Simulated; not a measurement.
**Nudged elastic band, with input and output: SiNH₇O**

SiNH₇O, computed with RKS PBE0-D4/def2-SVP.

Figures and captions count atoms from 1; the log counts them from 0 in places.

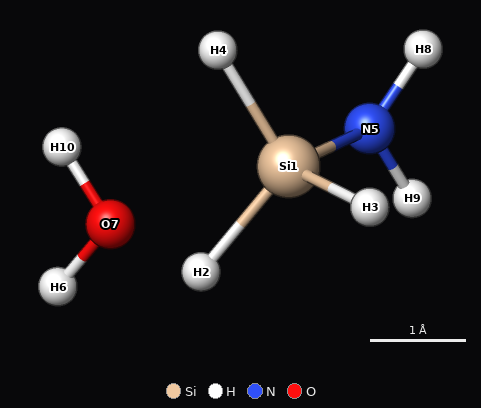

**Figure 1.** The structure as given in the input (ball-and-stick view, seen at a tilt; atoms are numbered from 1 in the order of the input). Bond lengths as drawn: H–N 1.01 Å, H–O 0.96 Å, H–Si 1.49 Å and N–Si 1.73 Å.

The input:
```yaml
crystal:
  periodic: [false, false, false]
  atoms:
    - {symbol: Si, position_ang: [-0.230697, -0.185112, 0.395502]}
    - {symbol: H, position_ang: [1.115079, -0.725614, 0.072057]}
    - {symbol: H, position_ang: [-1.226075, -0.792933, -0.529879]}
    - {symbol: H, position_ang: [-0.274706, 1.292128, 0.244130]}
    - {symbol: N, position_ang: [-0.491297, -0.507773, 2.072999]}
    - {symbol: H, position_ang: [1.473300, 0.266361, -2.450870]}
    - {symbol: O, position_ang: [0.579761, 0.617667, -2.455626]}
    - {symbol: H, position_ang: [-1.278709, -0.082832, 2.536911]}
    - {symbol: H, position_ang: [-0.346665, -1.442703, 2.420548]}
    - {symbol: H, position_ang: [0.680108, 1.560714, -2.305773]}
basis:
  gaussian: {orbitals: def2-SVP}
hamiltonian: {xc: pbe0, dispersion: d4}
neb:
  images: 5
  climbing: true
  max_iterations: 40
  initial_path: idpp
  final_atoms:
    - {symbol: Si, position_ang: [-0.901289, 0.429855, -0.149359]}
    - {symbol: H, position_ang: [1.992045, -2.102599, -0.893743]}
    - {symbol: H, position_ang: [-1.572682, -0.724362, -0.785416]}
    - {symbol: H, position_ang: [-1.818579, 1.579690, 0.069730]}
    - {symbol: N, position_ang: [-0.345353, 0.014619, 1.407496]}
    - {symbol: H, position_ang: [1.700385, -1.449200, -1.110872]}
    - {symbol: O, position_ang: [0.260803, 0.818741, -1.256208]}
    - {symbol: H, position_ang: [-0.355736, 0.665222, 2.173085]}
    - {symbol: H, position_ang: [0.214873, -0.798230, 1.599424]}
    - {symbol: H, position_ang: [0.825633, 1.566165, -1.054134]}
```

Hardware: 2 threads of Arm Neoverse V2, 23 GiB of memory available, shared host.

Command:
```bash
dft run in.yaml --threads 2 --pin off --events-out ev --progress --plain --max-ram 4352MiB
```

Log:
```
Functional definition: PBE0
  name "PBE0"
  cite "Adamo & Barone, J. Chem. Phys. 110, 6158 (1999) doi:10.1063/1.478522"
  cite "Perdew, Burke & Ernzerhof, Phys. Rev. Lett. 77, 3865 (1996) doi:10.1103/PhysRevLett.77.3865"
  parent pbe
  parameter a = 0.25
  parameter kappa = 0.804
  parameter beta = 0.06672455060314922
  exchange = (1 - a)*pbe_x(kappa = kappa, mu = beta*pi^2/3) + a*exact_x
  correlation = pbe_c(beta = beta)
861 factors; integrals over basis functions are off by at most 6.5e-4 eV
mean field evaluation 1: about -11508.7639 eV, gradient 6.4e1 eV
mean field evaluation 2: about -11501.4613 eV, gradient 8.6e1 eV
mean field evaluation 4: about -11516.2710 eV, gradient 1.9e0 eV
mean field evaluation 8: about -11516.2880 eV, gradient 7.4e-2 eV
mean field -11516.28798698 eV, -423.2157775013 hartree, gradient 4.0e-5 eV, S^2 0.000000; 0 other end points of the search recorded, 0 dependent functions left out
the calculation of the forces begins
reference -11516.28801267 eV, -423.2157784453 hartree; 18, 18 occupied and 63, 63 virtual orbitals, 861 factors
863 factors; integrals over basis functions are off by at most 3.6e-4 eV
mean field evaluation 16: about -11509.1936 eV, gradient 6.4e1 eV
mean field -11516.95661378 eV, -423.2403490830 hartree, gradient 6.8e-5 eV, S^2 0.000000; 0 other end points of the search recorded, 0 dependent functions left out
[... from here on the field's lines of each further geometry are left out, up to the last ...]
WARN: NEB end point (image 0): max|allowed force component| = 3.062e-1 eV/Å (the criterion of neb.relax_end_points is 1.000e-2). That is over neb.f_tol: it is no minimum, so the barrier can be far off. Relax it first
WARN: NEB end point (image 6): max|allowed force component| = 4.962e-1 eV/Å (the criterion of neb.relax_end_points is 1.000e-2). That is over neb.f_tol: it is no minimum, so the barrier can be far off. Relax it first
NEB iter   1: max|band force component| = 4.575e0 eV/Å  barrier→ = 5.7917 eV  barrier← = 6.4737 eV  Δτ_max = 0.2000 Å  (174 SCF iters)
NEB iter   2: max|band force component| = 3.937e0 eV/Å  barrier→ = 4.0930 eV  barrier← = 4.7750 eV  Δτ_max = 0.2000 Å  (143 SCF iters)
NEB iter   3: max|band force component| = 9.958e0 eV/Å  barrier→ = 2.5441 eV  barrier← = 3.2260 eV  Δτ_max = 0.1006 Å  (138 SCF iters)
NEB iter   4: max|band force component| = 2.263e0 eV/Å  barrier→ = 2.0686 eV  barrier← = 2.7505 eV  Δτ_max = 0.2000 Å  (131 SCF iters)
NEB iter   5: max|band force component| = 1.249e0 eV/Å  barrier→ = 1.7860 eV  barrier← = 2.4680 eV  Δτ_max = 0.2000 Å  (130 SCF iters)
NEB iter   6: max|band force component| = 1.400e0 eV/Å  barrier→ = 1.5162 eV  barrier← = 2.1982 eV  Δτ_max = 0.1002 Å  (126 SCF iters)
NEB iter   7: max|band force component| = 4.812e-1 eV/Å  barrier→ = 1.3755 eV  barrier← = 2.0575 eV  CI = image 3  Δτ_max = 0.1999 Å  (124 SCF iters)
NEB iter   8: max|band force component| = 6.977e-1 eV/Å  barrier→ = 1.4633 eV  barrier← = 2.1453 eV  CI = image 3  Δτ_max = 0.0996 Å  (131 SCF iters)
NEB iter   9: max|band force component| = 3.153e-1 eV/Å  barrier→ = 1.3863 eV  barrier← = 2.0682 eV  CI = image 3  Δτ_max = 0.2000 Å  (117 SCF iters)
NEB iter  10: max|band force component| = 3.987e-1 eV/Å  barrier→ = 1.2917 eV  barrier← = 1.9737 eV  CI = image 3  Δτ_max = 0.1009 Å  (130 SCF iters)
NEB iter  11: max|band force component| = 2.970e-1 eV/Å  barrier→ = 1.2689 eV  barrier← = 1.9508 eV  CI = image 3  Δτ_max = 0.0998 Å  (119 SCF iters)
NEB iter  12: max|band force component| = 6.878e-1 eV/Å  barrier→ = 1.2497 eV  barrier← = 1.9317 eV  CI = image 3  Δτ_max = 0.0500 Å  (118 SCF iters)
NEB iter  13: max|band force component| = 2.471e-1 eV/Å  barrier→ = 1.2404 eV  barrier← = 1.9223 eV  CI = image 3  Δτ_max = 0.0998 Å  (116 SCF iters)
NEB iter  14: max|band force component| = 1.496e-1 eV/Å  barrier→ = 1.2316 eV  barrier← = 1.9136 eV  CI = image 3  Δτ_max = 0.1031 Å  (119 SCF iters)
NEB iter  15: max|band force component| = 1.782e-1 eV/Å  barrier→ = 1.2298 eV  barrier← = 1.9118 eV  CI = image 3  Δτ_max = 0.0499 Å  (118 SCF iters)
NEB iter  16: max|band force component| = 1.385e-1 eV/Å  barrier→ = 1.2274 eV  barrier← = 1.9094 eV  CI = image 3  Δτ_max = 0.0498 Å  (113 SCF iters)
NEB iter  17: max|band force component| = 1.939e-1 eV/Å  barrier→ = 1.2270 eV  barrier← = 1.9089 eV  CI = image 3  Δτ_max = 0.0249 Å  (115 SCF iters)
NEB iter  18: max|band force component| = 1.359e-1 eV/Å  barrier→ = 1.2264 eV  barrier← = 1.9083 eV  CI = image 3  Δτ_max = 0.0250 Å  (113 SCF iters)
NEB iter  19: max|band force component| = 7.032e-2 eV/Å  barrier→ = 1.2263 eV  barrier← = 1.9082 eV  CI = image 3  Δτ_max = 0.0502 Å  (111 SCF iters)
NEB iter  20: max|band force component| = 5.801e-2 eV/Å  barrier→ = 1.2262 eV  barrier← = 1.9082 eV  CI = image 3  Δτ_max = 0.0495 Å  (106 SCF iters)
NEB iter  21: max|band force component| = 7.830e-2 eV/Å  barrier→ = 1.2262 eV  barrier← = 1.9081 eV  CI = image 3  Δτ_max = 0.0250 Å  (109 SCF iters)
NEB iter  22: max|band force component| = 5.764e-2 eV/Å  barrier→ = 1.2261 eV  barrier← = 1.9081 eV  CI = image 3  Δτ_max = 0.0249 Å  (108 SCF iters)
NEB iter  23: max|band force component| = 6.474e-2 eV/Å  barrier→ = 1.2261 eV  barrier← = 1.9081 eV  CI = image 3  Δτ_max = 0.0125 Å  (105 SCF iters)
the calculation of the forces begins
reference -11516.96150985 eV, -423.2405290100 hartree; 18, 18 occupied and 63, 63 virtual orbitals, 864 factors
these checks for a lower state are left out or cut short: stability, starts, cluster_reference, orbital_swaps, neighbouring_geometries, increment
863 factors; integrals over basis functions are off by at most 1.1e-3 eV
mean field -11515.04229446 eV, -423.1699991454 hartree, gradient 1.3e-6 eV, S^2 0.000000; 0 other end points of the search recorded, 0 dependent functions left out
the calculation of the forces begins
reference -11515.04232023 eV, -423.1700000925 hartree; 18, 18 occupied and 63, 63 virtual orbitals, 863 factors
NEB iter  24: max|band force component| = 4.181e-2 eV/Å  barrier→ = 1.2261 eV  barrier← = 1.9081 eV  CI = image 3  CI's point: of a kind that is not told: the force calls were inconclusive, a negative curvature could not be distinguished from the path's own, the only one lies far off the path, or fixed occupations may fill a level only in part  Δτ_max = 0.0000 Å  (938 SCF iters)
```

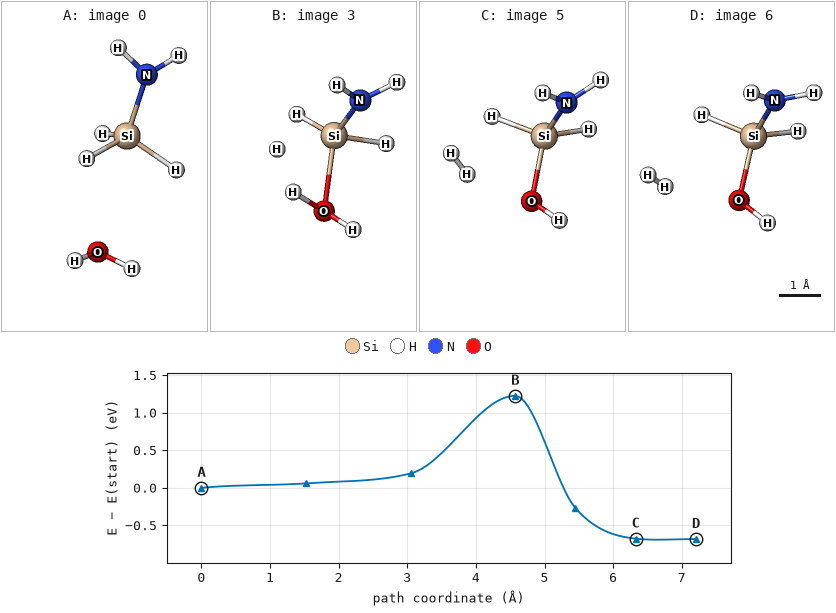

**Figure 2.** Images of the last band (counted from 0; ball-and-stick, seen at a tilt) above the energy along the path; the line is a cubic interpolation that uses the forces. The highest image is number 3, 1.226 eV above the start and 1.908 eV above the end (the climbing image); the end lies 0.682 eV below the start. The path is 7.21 Å long. The band converged in 24 iterations. The end points carry forces over 0.1 eV/Å, so they aren't fully relaxed minima and the barriers are approximate.

```
Total energy: -11515.16488491 eV, -423.1745042615 hartree
Atom 0 at    -0.538121    -0.046853    -0.230556 Å, force     0.005398     0.002169     0.007634 eV/Å
Atom 1 at     0.734242    -1.269463    -0.468965 Å, force     0.000271     0.000389    -0.002495 eV/Å
Atom 2 at    -1.474858    -0.911216    -1.007507 Å, force     0.000018    -0.001002    -0.000573 eV/Å
Atom 3 at    -1.255399     1.287927    -0.213338 Å, force    -0.000556     0.000863    -0.000280 eV/Å
Atom 4 at    -0.199003    -0.154717     1.451517 Å, force    -0.004500    -0.000271    -0.002422 eV/Å
Atom 5 at     1.155977    -0.372793    -1.059792 Å, force     0.000826    -0.000352     0.002831 eV/Å
Atom 6 at     0.784697     0.632764    -1.404850 Å, force    -0.001917     0.000689    -0.008975 eV/Å
Atom 7 at    -0.721063     0.411150     2.110907 Å, force     0.001179    -0.001445     0.000251 eV/Å
Atom 8 at     0.238191    -0.965494     1.872184 Å, force    -0.000444     0.001001     0.000931 eV/Å
Atom 9 at     1.275436     1.388599    -1.049600 Å, force    -0.000275    -0.002041     0.003098 eV/Å
Dipole moment:     0.315221     0.239605     0.295578 e Å
```

The last band as extended XYZ (Å, eV, eV/Å):
```
10
Properties=species:S:1:pos:R:3:forces:R:3 image=0 energy=-11516.39098
Si   -0.2307   -0.1851    0.3955    0.0253   0.0320  -0.1666
H     1.1151   -0.7256    0.0721    0.1449  -0.0554  -0.0452
H    -1.2261   -0.7929   -0.5299   -0.1013  -0.0588  -0.1322
H    -0.2747    1.2921    0.2441   -0.0039   0.1588  -0.0251
N    -0.4913   -0.5078    2.0730    0.1493   0.0956   0.0752
H     1.4733    0.2664   -2.4509    0.1578   0.0534   0.0458
O     0.5798    0.6177   -2.4556   -0.3062  -0.1819  -0.0551
H    -1.2787   -0.0828    2.5369   -0.2278   0.1172   0.1419
H    -0.3467   -1.4427    2.4205    0.0371  -0.2693   0.1091
H     0.6801    1.5607   -2.3058    0.1248   0.1085   0.0521
10
Properties=species:S:1:pos:R:3:forces:R:3 image=1 energy=-11516.33072
Si   -0.5267   -0.3137    0.2243    0.0016   0.0082   0.0137
H     0.7533   -0.8655   -0.3151    0.0184   0.0098   0.0141
H    -1.6347   -1.1120   -0.4008    0.0133   0.0136  -0.0050
H    -0.7374    1.1143   -0.1490    0.0171   0.0016   0.0155
N    -0.3814   -0.3664    1.9490   -0.0143  -0.0137   0.0112
H     1.4850    0.1503   -2.0729    0.0040   0.0030  -0.0317
O     1.0354    0.9235   -2.4308   -0.0012  -0.0054  -0.0146
H    -1.0608    0.1181    2.5247   -0.0136  -0.0111   0.0080
H    -0.0781   -1.2226    2.3990   -0.0172  -0.0089   0.0173
H     1.1456    1.5739   -1.7285   -0.0080   0.0028  -0.0285
10
Properties=species:S:1:pos:R:3:forces:R:3 image=2 energy=-11516.19872
Si   -0.7271   -0.3834   -0.0237   -0.0760  -0.0698   0.0929
H     0.4311   -1.1088   -0.6343   -0.0649   0.0070  -0.0681
H    -1.9061   -1.2325   -0.3917   -0.1209  -0.0745   0.1590
H    -1.0546    0.9941   -0.4843    0.0666  -0.0614  -0.0939
N    -0.2373   -0.2138    1.6265   -0.0446  -0.0195   0.0321
H     1.4035    0.0845   -1.4756    0.0752   0.1243  -0.1076
O     1.2867    0.9570   -1.8711    0.1638   0.0817  -0.1113
H    -0.7804    0.3502    2.2695   -0.0199  -0.0163   0.0391
H     0.2003   -0.9948    2.1014   -0.0365  -0.0083   0.0546
H     1.3840    1.5475   -1.1168    0.0572   0.0368   0.0033
10
Properties=species:S:1:pos:R:3:forces:R:3 image=3 energy=-11515.16486
Si   -0.5381   -0.0469   -0.2306    0.0054   0.0022   0.0076
H     0.7342   -1.2695   -0.4690    0.0003   0.0004  -0.0025
H    -1.4749   -0.9112   -1.0075    0.0000  -0.0010  -0.0006
H    -1.2554    1.2879   -0.2133   -0.0006   0.0009  -0.0003
N    -0.1990   -0.1547    1.4515   -0.0045  -0.0003  -0.0024
H     1.1560   -0.3728   -1.0598    0.0008  -0.0004   0.0028
O     0.7847    0.6328   -1.4048   -0.0019   0.0007  -0.0090
H    -0.7211    0.4112    2.1109    0.0012  -0.0014   0.0003
H     0.2382   -0.9655    1.8722   -0.0004   0.0010   0.0009
H     1.2754    1.3886   -1.0496   -0.0003  -0.0020   0.0031
10
Properties=species:S:1:pos:R:3:forces:R:3 image=4 energy=-11516.65938
Si   -0.6038    0.2459   -0.2917   -0.0853   0.3778  -0.0691
H     1.0098   -1.5516   -0.4785    0.3547  -0.3424  -0.0630
H    -1.3172   -0.8514   -1.0103    0.1877   0.0908   0.0048
H    -1.4898    1.4265   -0.1814   -0.3173   0.1727   0.1039
N    -0.2076   -0.0671    1.3611    0.0235   0.0697  -0.1132
H     1.2475   -0.9314   -0.8752    0.0976  -0.6771   0.1997
O     0.6361    0.7426   -1.3343   -0.2320   0.1847   0.0929
H    -0.7152    0.4603    2.0624    0.0503   0.0007  -0.0356
H     0.2119   -0.9006    1.7562    0.0167   0.0352  -0.1800
H     1.2283    1.4268   -1.0084   -0.0960   0.0881   0.0595
10
Properties=species:S:1:pos:R:3:forces:R:3 image=5 energy=-11517.06744
Si   -0.7243    0.4224   -0.3235   -0.0183   0.0229  -0.0003
H     1.3965   -2.0379   -0.4363    0.0543  -0.0612  -0.0048
H    -1.3536   -0.7151   -1.0492   -0.0073   0.0182  -0.0023
H    -1.6594    1.5847   -0.2411   -0.0281   0.0177   0.0052
N    -0.3050    0.0960    1.3121   -0.0063   0.0157  -0.0042
H     1.4309   -1.3549   -0.7735    0.0225  -0.0469   0.0023
O     0.6067    0.7703   -1.2742   -0.0121   0.0107   0.0064
H    -0.7692    0.5747    2.0728    0.0013   0.0046   0.0065
H     0.1568   -0.7521    1.6163    0.0044   0.0121  -0.0234
H     1.2207    1.4119   -0.9034   -0.0104   0.0062   0.0145
10
Properties=species:S:1:pos:R:3:forces:R:3 image=6 energy=-11517.07293
Si   -0.7768    0.5344   -0.3610   -0.4545  -0.0534   0.0113
H     1.8044   -2.4111   -0.3448    0.1010  -0.4608   0.2060
H    -1.4620   -0.5636   -1.0770   -0.0934  -0.0895  -0.0820
H    -1.5407    1.8098   -0.3979   -0.0974   0.1327  -0.0017
N    -0.6268    0.1654    1.2963   -0.0576   0.0040   0.0499
H     1.6639   -1.7425   -0.6487   -0.1068   0.4962  -0.2106
O     0.6357    0.6807   -1.2037    0.4925  -0.0721  -0.3748
H    -0.7018    0.8666    2.0119   -0.0133   0.2126   0.2419
H    -0.2448   -0.6986    1.6412    0.1150  -0.2763   0.1124
H     1.2491    1.3587   -0.9163    0.1145   0.1065   0.0476
```

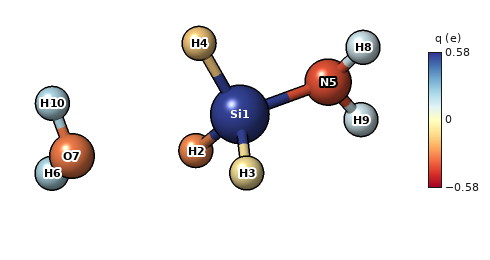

**Figure 3.** Mulliken charges, as the colour of each atom (ball-and-stick view, seen at a tilt; atoms are numbered from 1 in the order of the input). By element: Si +0.55, H −0.29 to +0.22, N −0.39 and O −0.31 e.

Key numbers:

```csv
quantity,value
outcome,converged
"highest image above the start",1.226 eV
"highest image above the end",1.908 eV
dipole moment (one image of the band),2.37 D
wall time,3 min (CPU time 5.6 min)
peak memory,0.42 GiB
```
